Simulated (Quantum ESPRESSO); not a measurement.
# GaCo: fixed-moment calculation

GaCo (space group Pm3̄m, No. 221), a = 2.878 Å. The total spin moment was held at a series of values (the cell holds 2 atoms), computed with PBE in Quantum ESPRESSO (a plane-wave cutoff of 544 eV and 10 × 10 × 10 k-points). The second plot shows the slope dE/dM, which is the magnetic field needed to hold each moment (1 meV/μB is 17.3 T). Energies count from the state without a moment.

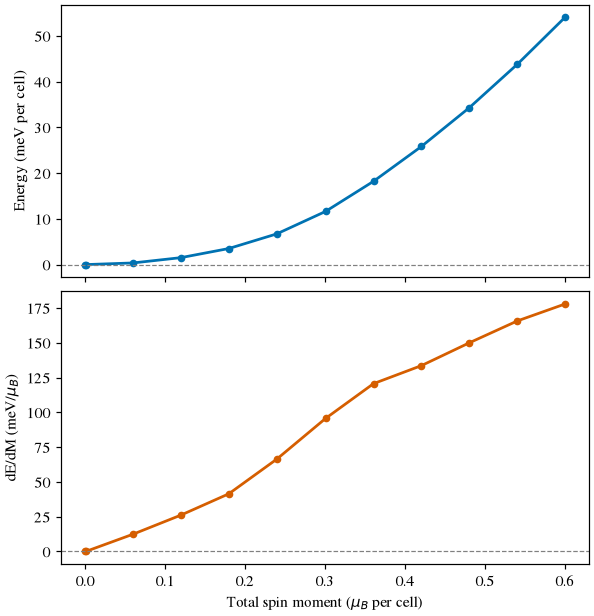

The energy is lowest without a moment, so the crystal doesn't turn ferromagnetic by itself at this level. A moment of 0.00 μB per cell costs 9.9 × 10⁻⁵ meV and takes a field of about 0 T to hold. Antiferromagnetic orders need runs of their own, so this doesn't tell whether one of them lies lower.

Measured cost of this study's runs, whether or not they are used above (Quantum ESPRESSO, whole script, PBE, spin-polarised, GaCo, 2 atoms, k-mesh 10×10×10, cutoff 544.2 eV): 12 runs, 12 to 17 s each, on 2 MPI ranks of Intel Xeon 6975P-C (Granite Rapids), shared host.

[This study's Quantum ESPRESSO runs used version 7.5.]
